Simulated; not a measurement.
# SiO2 (P3_221): the host for defect calculations

Aim: the runs on the perfect crystal SiO2 (P3_221) that a defect calculation needs first.

Method: plane-wave PAW DFT, PBEsol; relaxation of the defect-free supercell in its symmetry, in the first sound run; inputs show where later runs differ.

## (1) Set-up

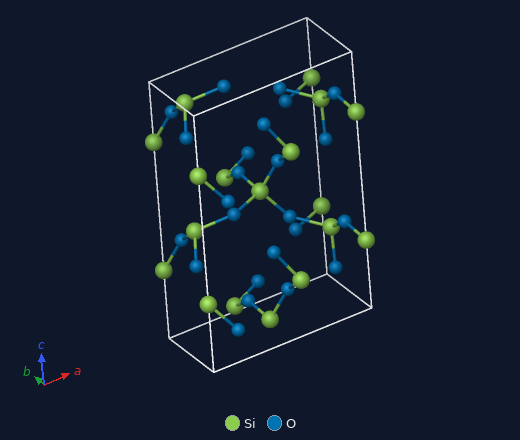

Start, viewed slightly off an axis; silicon green, oxygen blue. Some periodic images of atoms are drawn too.

## (2) Defect free supercell relaxed in its symmetry

This cell, the one that will hold the defects, is built from the relaxed host. Its coarser k-points can move the atoms a little, so it is relaxed from the symmetric sites, as the reference for the test of stability.

pristine.symmetric/input.yaml reads:

```yaml
crystal:
  lattice:
    - [-2.4739933345, 4.2850821529, 5.4412392106]
    - [4.947986669, 0.0, 5.4412392106]
    - [4.947986669, 8.5701643059, 0.0]
  atoms:
    - { symbol: Si, position: [0.4018538219, 0.9314795114, 0.0342602443] }
    - { symbol: Si, position: [0.9018538219, 0.4314795114, 0.2842602443] }
    - { symbol: Si, position: [0.0, 0.0, 0.2648128447] }
    - { symbol: Si, position: [0.5, 0.5, 0.0148128447] }
    - { symbol: Si, position: [0.0981461781, 0.5685204886, 0.450926911] }
    - { symbol: Si, position: [0.5981461781, 0.0685204886, 0.200926911] }
    - { symbol: O, position: [0.067631828, 0.4801746594, 0.3327165688] }
    - { symbol: O, position: [0.567631828, 0.9801746594, 0.0827165688] }
    - { symbol: O, position: [0.0740374276, 0.8071023931, 0.3901773878] }
    - { symbol: O, position: [0.5740374276, 0.3071023931, 0.1401773878] }
    - { symbol: O, position: [0.1800404755, 0.0344326785, 0.116251178] }
    - { symbol: O, position: [0.6800404755, 0.5344326785, 0.366251178] }
    - { symbol: O, position: [0.3199595245, 0.4655673215, 0.473487755] }
    - { symbol: O, position: [0.8199595245, 0.9655673215, 0.223487755] }
    - { symbol: O, position: [0.4259625724, 0.6928976069, 0.0807472981] }
    - { symbol: O, position: [0.9259625724, 0.1928976069, 0.3307472981] }
    - { symbol: O, position: [0.432368172, 0.0198253406, 0.3566198124] }
    - { symbol: O, position: [0.932368172, 0.5198253406, 0.1066198124] }
    - { symbol: Si, position: [0.4018538219, 0.9314795114, 0.5342602443] }
    - { symbol: Si, position: [0.9018538219, 0.4314795114, 0.7842602443] }
    - { symbol: Si, position: [0.0, 0.0, 0.7648128447] }
    - { symbol: Si, position: [0.5, 0.5, 0.5148128447] }
    - { symbol: Si, position: [0.0981461781, 0.5685204886, 0.950926911] }
    - { symbol: Si, position: [0.5981461781, 0.0685204886, 0.700926911] }
    - { symbol: O, position: [0.067631828, 0.4801746594, 0.8327165688] }
    - { symbol: O, position: [0.567631828, 0.9801746594, 0.5827165688] }
    - { symbol: O, position: [0.0740374276, 0.8071023931, 0.8901773878] }
    - { symbol: O, position: [0.5740374276, 0.3071023931, 0.6401773878] }
    - { symbol: O, position: [0.1800404755, 0.0344326785, 0.6162511779] }
    - { symbol: O, position: [0.6800404755, 0.5344326785, 0.866251178] }
    - { symbol: O, position: [0.3199595245, 0.4655673215, 0.973487755] }
    - { symbol: O, position: [0.8199595245, 0.9655673215, 0.723487755] }
    - { symbol: O, position: [0.4259625724, 0.6928976069, 0.5807472981] }
    - { symbol: O, position: [0.9259625724, 0.1928976069, 0.8307472981] }
    - { symbol: O, position: [0.432368172, 0.0198253406, 0.8566198124] }
    - { symbol: O, position: [0.932368172, 0.5198253406, 0.6066198124] }
basis:
  ecutwfc: 420
  xc_grid: 2
hamiltonian:
  xc: pbesol
kpoints:
  mp_grid: { grid: [1, 1, 1] }
scf:
  occupations: { method: fermi_dirac, width: 0.01 }
  max_iter: 100
  lower_state_search: "off"
output:
  forces: true
relax:
  f_tol: 0.015
  max_steps: 60
  escape_saddle: false
checkpoint:
  write: "../pristine.symmetric.run"
  compress: false
  write_wavefunctions: false
  write_every: 100000
```

Run with:

```bash
$ dft run input.yaml --threads 4 --pin off --max-ram 9420MiB --backend cpu --events-out ev --progress --plain --runs-dir out
```

Numbers of over 12 decimals in the logs are rounded to 6 here.

Output:

```text
[... repeated set-up lines and file paths are left out, and long positions are rounded to six places ...]
Engine: dft, aarch64-unknown-linux-gnu
Pseudopotentials: kind: paw
Pseudopotential: Si, paw, valence charge 4, recommended cutoff 420 eV (normal), Si.paw
Pseudopotential: O, paw, valence charge 6, recommended cutoff 420 eV (normal), O.paw
Functional definition: PBEsol
  exchange = pbesol_x
  correlation = pbesol_c
Crystal: 36 atoms, lattice volume = 461.472 Å³
Basis set: ecut = 420 eV, 8991 PW (Γ), exchange–correlation on 100×100×144 points (8 copies of the dense FFT grid, shifted against one another)
Bands: 132, of which v1, the nominal top of the filled ones, is band 96 counted from 1 (95 counted from 0)
Symmetry: 4 space group operations
Space group: P3221 (ITA 154), of the structure as read, at distance tolerance 7.7e-5 Å
k-points: 1
Non-local potential: Si, projectors of the file, l = 0: 2, l = 1: 2, l = 2: 2
Non-local potential: O, projectors of the file, l = 0: 2, l = 1: 2, l = 2: 1
PAW form: soft (Blöchl's): semilocal exchange-correlation on the pseudo side does not see the compensation charge
PAW frozen core: Si, regenerated for the run's functional, and the local potential with it (the file was generated under x = pbe(κ = 0.804, μ = 0.219515), c = pbe(β = 0.066725))
PAW frozen core: O, regenerated for the run's functional, and the local potential with it (the file was generated under x = pbe(κ = 0.804, μ = 0.219515), c = pbe(β = 0.066725))
PAW one-centre angular grid: Si, 110 points (default); XC on 64 Gauss nodes
PAW one-centre angular grid: O, 110 points (default); XC on 64 Gauss nodes
Initial density: superposition of atomic densities (neutral atoms: chi_scale 0, normalization atom), corrected by the library's trained network
Initial wavefunctions: pseudopotential atomic-orbital guess
Functional: x = pbesol(κ = 0.804, μ = 0.123457), c = pbesol(β = 0.046)
SCF iter   1: F=—  HF=-20959.326374 eV  |F-HF|=—  |Δ(HF+E_count)|=         —  Δρ=1.19e-2  dr2=4.87e-1  ethr=1.77e-3  ⟨swp⟩=6.0  Hψ=593  notcnv=0  defer=10
preconditioner: auto → Resta (q_TF=auto, 2.357 Å⁻¹)  ε∞=3.1  [insulator: Δε(μ)=5.766 eV  Ē_g=16.589 eV  σ=0.010 eV  W_gap=1.00  n_scr=102 (ndim 8)  ℏωp=24.0 eV  f_vac=0.117  D(μ)=0.00/eV (n_scr^D=0)  ε∞_Penn≈3.1]
SCF iter   2: F=—  HF=-20959.186426 eV  |F-HF|=—  |Δ(HF+E_count)|=   1.40e-1  Δρ=1.49e-3  dr2=3.81e-3  ethr=2.54e-4  ⟨swp⟩=2.0  Hψ=228  notcnv=0  defer=32
SCF iter   3: F=—  HF=-20959.188710 eV  |F-HF|=—  |Δ(HF+E_count)|=   2.28e-3  Δρ=7.52e-4  dr2=1.49e-3  ethr=1.99e-6  ⟨swp⟩=2.0  Hψ=178  notcnv=0  defer=32
SCF iter   4: F=—  HF=-20959.189482 eV  |F-HF|=—  |Δ(HF+E_count)|=   7.72e-4  Δρ=3.53e-4  dr2=3.51e-4  ethr=7.76e-7  ⟨swp⟩=3.0  Hψ=154  notcnv=0  defer=32
SCF iter   5: F=—  HF=-20959.189652 eV  |F-HF|=—  |Δ(HF+E_count)|=   1.70e-4  Δρ=8.91e-5  dr2=3.11e-5  ethr=1.83e-7  ⟨swp⟩=2.0  Hψ=149  notcnv=0  defer=32
SCF iter   6: F=-20959.189677 eV  HF=-20959.189673 eV  |F-HF|=3.49e-6  |Δ(HF+E_count)|=   2.14e-5  Δρ=1.69e-5  dr2=1.47e-6  ethr=2.93e-9  ⟨swp⟩=4.0  Hψ=400  notcnv=0
SCF 1 converged in 6 iterations: F = -20959.189677 eV  dr2 = 1.47e-6
  greatest PAW one-centre occupation: 0.860 electrons in one spin orbital (limit 2), on the O atom at site 35 (counted from 0), in its partial waves of l = 0
relax step   1: F+E_penalty+E_count = -20959.18967663 eV  Δ(F+E_penalty+E_count) = +0.000e0 eV  max|allowed force component| = 8.196e-2 eV/Å  Δτ_max = 0.0000 Å  (6 SCF iters, dr2 threshold 5.63e-6 eV, accepted)
[... the SCF cycles and remarks between the steps are left out from here to the last step ...]
relax step   2: F+E_penalty+E_count = -20959.19126014 eV  Δ(F+E_penalty+E_count) = -1.584e-3 eV  max|allowed force component| = 6.645e-2 eV/Å  Δτ_max = 0.0021 Å  (4 SCF iters, dr2 threshold 4.20e-7 eV, accepted)
relax step   3: F+E_penalty+E_count = -20959.19476246 eV  Δ(F+E_penalty+E_count) = -3.502e-3 eV  max|allowed force component| = 2.922e-2 eV/Å  Δτ_max = 0.0112 Å  (6 SCF iters, dr2 threshold 2.76e-7 eV, accepted)
relax step   4: F+E_penalty+E_count = -20959.19518708 eV  Δ(F+E_penalty+E_count) = -4.246e-4 eV  max|allowed force component| = 2.574e-2 eV/Å  Δτ_max = 0.0033 Å  (5 SCF iters, accepted)
relax step   5: F+E_penalty+E_count = -20959.19550185 eV  Δ(F+E_penalty+E_count) = -3.148e-4 eV  max|allowed force component| = 2.387e-2 eV/Å  Δτ_max = 0.0084 Å  (6 SCF iters, accepted)
relax step   6: F+E_penalty+E_count = -20959.19573094 eV  Δ(F+E_penalty+E_count) = -2.291e-4 eV  max|allowed force component| = 1.264e-2 eV/Å  Δτ_max = 0.0017 Å  (4 SCF iters, dr2 threshold 4.42e-7 eV, accepted)
iter 1 solved again at ethr=1.63e-10 eV; its pass at ethr=3.10e-3 eV (dr2=3.12e-7 eV) is discarded
SCF iter   1: F=—  HF=-20959.195967 eV  |F-HF|=—  |Δ(HF+E_count)|=         —  Δρ=9.25e-6  dr2=3.13e-7  ethr=1.63e-10  ⟨swp⟩=1.0  Hψ=312  notcnv=0  defer=32
SCF iter   2: F=—  HF=-20959.195731 eV  |F-HF|=—  |Δ(HF+E_count)|=   2.36e-4  Δρ=4.83e-6  dr2=1.16e-7  ethr=1.63e-10  ⟨swp⟩=2.0  Hψ=196  notcnv=0  defer=32
SCF iter   3: F=-20959.195731 eV  HF=-20959.195731 eV  |F-HF|=7.39e-10  |Δ(HF+E_count)|=   4.35e-8  Δρ=1.94e-6  dr2=1.46e-8  ethr=5.21e-11  ⟨swp⟩=4.0  Hψ=398  notcnv=0
SCF 7 converged in 3 iterations: F = -20959.195731 eV  dr2 = 1.46e-8
relax step   7: F+E_penalty+E_count = -20959.19573098 eV  Δ(F+E_penalty+E_count) = -4.458e-8 eV  max|allowed force component| = 1.267e-2 eV/Å  Δτ_max = 0.0000 Å  (3 SCF iters, accepted)
SCF converged after 3 iterations
Free energy (F): -20959.195731 eV
Harris-Foulkes:  -20959.195731 eV  (|F-HF|=7.39e-10)
Internal energy: -20959.195731 eV  (E = F + TS)
E sigma→0 (E₀):  -20959.195731 eV
Fermi energy:    5.067631 eV
--- Per-component energies (eV) ---
  E_band       = -861.594621
  E_kinetic    = 4810.253018
  E_local      = -11849.362383  (includes V_loc(G=0)·N_el)
  E_nonlocal   = 1451.330576
  E_hartree    = 4233.683537
  E_xc         = -2417.703283
  E_vxc        = -2822.906305  (∫ρ·V_xc dr)
  E_paw        = -9670.825225  (= ΣΔE_a)
  E_vpaw       = -918.335073  (= ΣTr[D̂ρ^β])
  E_aug_tail   = 0.062378  (compensation charges beyond the density's cutoff)
  E_ewald      = -7517.859988
  E_core_change = 1.225638  (= ΣΔE_core)
  E_smearing   = -0.000000  (= −TS)
  E_closure    = 0.000000  (closes the sum)
  Σ components = -20959.195731   (vs F -20959.195731, Δ=0.00e0)
--- Forces (eV/Å), atoms counted from 1 ---
  atom   1  Si     0.00088333     0.00016982    -0.00355036
  atom   2  Si     0.00088333     0.00016982    -0.00355036
  atom   3  Si    -0.00352232     0.00017375    -0.01266712
  atom   4  Si    -0.00352232     0.00017375    -0.01266712
  atom   5  Si     0.00625940    -0.00336670     0.00692813
  atom   6  Si     0.00625940    -0.00336670     0.00692813
  atom   7  O     -0.00074364     0.00122876    -0.00545210
  atom   8  O     -0.00074364     0.00122876    -0.00545210
  atom   9  O     -0.00425901     0.00204925    -0.00638303
  atom  10  O     -0.00425901     0.00204925    -0.00638303
  atom  11  O     -0.00098534    -0.00301375     0.00466348
  atom  12  O     -0.00098534    -0.00301375     0.00466348
  atom  13  O     -0.00091157     0.00399899     0.00469225
  atom  14  O     -0.00091157     0.00399899     0.00469225
  atom  15  O      0.00572439     0.00143282     0.01056465
  atom  16  O      0.00572439     0.00143282     0.01056465
  atom  17  O     -0.00245114    -0.00266311     0.00120812
  atom  18  O     -0.00245114    -0.00266311     0.00120812
  atom  19  Si     0.00088333     0.00016982    -0.00355036
  atom  20  Si     0.00088333     0.00016982    -0.00355036
  atom  21  Si    -0.00352232     0.00017375    -0.01266712
  atom  22  Si    -0.00352232     0.00017375    -0.01266712
  atom  23  Si     0.00625940    -0.00336670     0.00692813
  atom  24  Si     0.00625940    -0.00336670     0.00692813
  atom  25  O     -0.00074364     0.00122876    -0.00545210
  atom  26  O     -0.00074364     0.00122876    -0.00545210
  atom  27  O     -0.00425901     0.00204925    -0.00638303
  atom  28  O     -0.00425901     0.00204925    -0.00638303
  atom  29  O     -0.00098534    -0.00301375     0.00466348
  atom  30  O     -0.00098534    -0.00301375     0.00466348
  atom  31  O     -0.00091157     0.00399899     0.00469225
  atom  32  O     -0.00091157     0.00399899     0.00469225
  atom  33  O      0.00572439     0.00143282     0.01056465
  atom  34  O      0.00572439     0.00143282     0.01056465
  atom  35  O     -0.00245114    -0.00266311     0.00120812
  atom  36  O     -0.00245114    -0.00266311     0.00120812
  max |Σ_I F_I| component: 3.93e-5 eV/Å
--- Relaxed structure (7 steps of the walk, 7 accepted, 0 SCFs on fresh bases) ---
  F+E_penalty+E_count = -20959.19573098 eV   max|allowed force component| = 1.267e-2 eV/Å
  atoms:
    - { symbol: Si, position: [0.401915, 0.931656, 0.034124] }
    - { symbol: Si, position: [0.901915, 0.431656, 0.284124] }
    - { symbol: Si, position: [0.000218, -0.000543, 0.264672] }
    - { symbol: Si, position: [0.500218, 0.499457, 0.014672] }
    - { symbol: Si, position: [0.098281, 0.568720, 0.451128] }
    - { symbol: Si, position: [0.598281, 0.068720, 0.201128] }
    - { symbol: O, position: [0.067425, 0.479785, 0.333348] }
    - { symbol: O, position: [0.567425, 0.979785, 0.083348] }
    - { symbol: O, position: [0.076460, 0.807123, 0.389712] }
    - { symbol: O, position: [0.576460, 0.307123, 0.139712] }
    - { symbol: O, position: [0.179336, 0.033367, 0.115589] }
    - { symbol: O, position: [0.679336, 0.533367, 0.365589] }
    - { symbol: O, position: [0.318884, 0.464315, 0.475560] }
    - { symbol: O, position: [0.818884, 0.964315, 0.225560] }
    - { symbol: O, position: [0.425515, 0.693455, 0.079080] }
    - { symbol: O, position: [0.925515, 0.193455, 0.329080] }
    - { symbol: O, position: [0.431967, 0.022123, 0.356786] }
    - { symbol: O, position: [0.931967, 0.522123, 0.106786] }
    - { symbol: Si, position: [0.401915, 0.931656, 0.534124] }
    - { symbol: Si, position: [0.901915, 0.431656, 0.784124] }
    - { symbol: Si, position: [0.000218, -0.000543, 0.764672] }
    - { symbol: Si, position: [0.500218, 0.499457, 0.514672] }
    - { symbol: Si, position: [0.098281, 0.568720, 0.951128] }
    - { symbol: Si, position: [0.598281, 0.068720, 0.701128] }
    - { symbol: O, position: [0.067425, 0.479785, 0.833348] }
    - { symbol: O, position: [0.567425, 0.979785, 0.583348] }
    - { symbol: O, position: [0.076460, 0.807123, 0.889712] }
    - { symbol: O, position: [0.576460, 0.307123, 0.639712] }
    - { symbol: O, position: [0.179336, 0.033367, 0.615589] }
    - { symbol: O, position: [0.679336, 0.533367, 0.865589] }
    - { symbol: O, position: [0.318884, 0.464315, 0.975560] }
    - { symbol: O, position: [0.818884, 0.964315, 0.725560] }
    - { symbol: O, position: [0.425515, 0.693455, 0.579080] }
    - { symbol: O, position: [0.925515, 0.193455, 0.829080] }
    - { symbol: O, position: [0.431967, 0.022123, 0.856786] }
    - { symbol: O, position: [0.931967, 0.522123, 0.606786] }
```

It took 5.8 s on 4 threads of Arm Neoverse V2, shared host; peak memory 0.51 GiB.

The steps of the relaxation:

```
step  energy less that of the first step (eV)  largest force component (eV/Å)
   1                                   0.0000                          0.0820
   2                                  -0.0016                          0.0664
   3                                  -0.0051                          0.0292
   4                                  -0.0055                          0.0257
   5                                  -0.0058                          0.0239
   6                                  -0.0061                          0.0126
   7                                  -0.0061                          0.0127
```

Forces are held to the 4 operations that the run works with; a distortion that breaks them can't arise in this run.

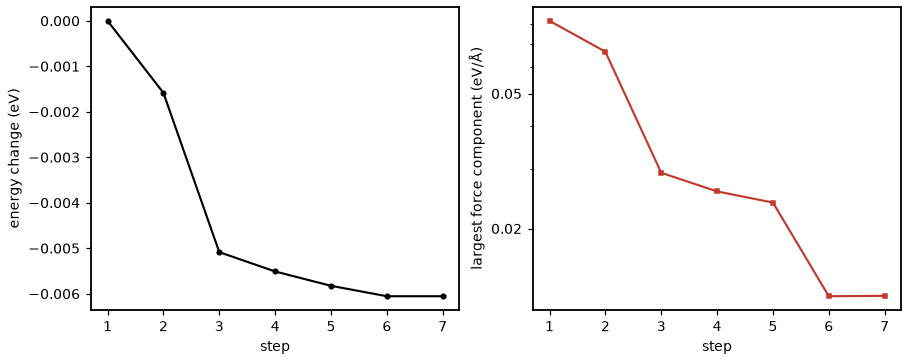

Energy and largest force along the relaxation.

The atoms that moved most (Å):

```
atom      dx     dy      dz  length
 O13   0.007  0.013  -0.013   0.019
 O14   0.007  0.013  -0.013   0.019
 O31   0.007  0.013  -0.013   0.019
 O32   0.007  0.013  -0.013   0.019
 O28  -0.008  0.006   0.013   0.017
  O9  -0.008  0.006   0.013   0.017
 O27  -0.008  0.006   0.013   0.017
 O10  -0.008  0.006   0.013   0.017
```

Final coordinates:

```xyz
36
Lattice="-2.4740 4.2851 5.4412 4.9480 0.0000 5.4412 4.9480 8.5702 0.0000" Properties=species:S:1:pos:R:3 pbc="T T T"
Si    3.7843    2.0147    7.2563
Si    1.3103    6.2998    7.2563
Si    1.3064    2.2692   -0.0018
Si    1.3064    2.2692    5.4395
Si    4.8030    4.2874    3.6293
Si   -0.1449    4.2874    3.6293
O     3.8566    3.1458    2.9775
O     3.8566    3.1458    8.4187
O     5.7328    3.6675    4.8078
O     0.7848    3.6675    4.8078
O     0.2934    1.7591    1.1574
O     2.7673    6.0442    6.5986
O     3.8616    5.4421    4.2616
O     3.8616    5.4421    9.7028
O     2.7698    2.5011    6.0886
O     0.2958    6.7862    6.0886
O     0.8062    4.9087    2.4708
O     0.8062    4.9087    7.9120
Si    6.2583    6.2998    7.2563
Si    3.7843   10.5849    7.2563
Si    3.7804    6.5543   -0.0018
Si    3.7804    6.5543    5.4395
Si    7.2770    8.5725    3.6293
Si    2.3291    8.5725    3.6293
O     6.3306    7.4308    2.9775
O     6.3306    7.4308    8.4187
O     8.2068    7.9526    4.8078
O     3.2588    7.9526    4.8078
O     2.7673    6.0442    1.1574
O     5.2413   10.3292    6.5986
O     6.3356    9.7272    4.2616
O     6.3356    9.7272    9.7028
O     5.2438    6.7862    6.0886
O     2.7698   11.0713    6.0886
O     3.2801    9.1938    2.4708
O     3.2801    9.1938    7.9120
```

(Continued in part 2 of 2.)

[Logs are printed without paths, hosts, clocks, repeated set-up lines and the standing remarks that a program may print on its own settings, such as how far it seeks lower states.]

[Hosts, paths, dates, database ids (printed as entryN), source tags and the programs' standing remarks are cut or masked in the printed files.]

[Runs of the host that timed out are not shown.]

[For some hosts the program warned that the k-mesh of the response run may be too coarse for force constants and the static dielectric constant; such warnings are not always shown.]
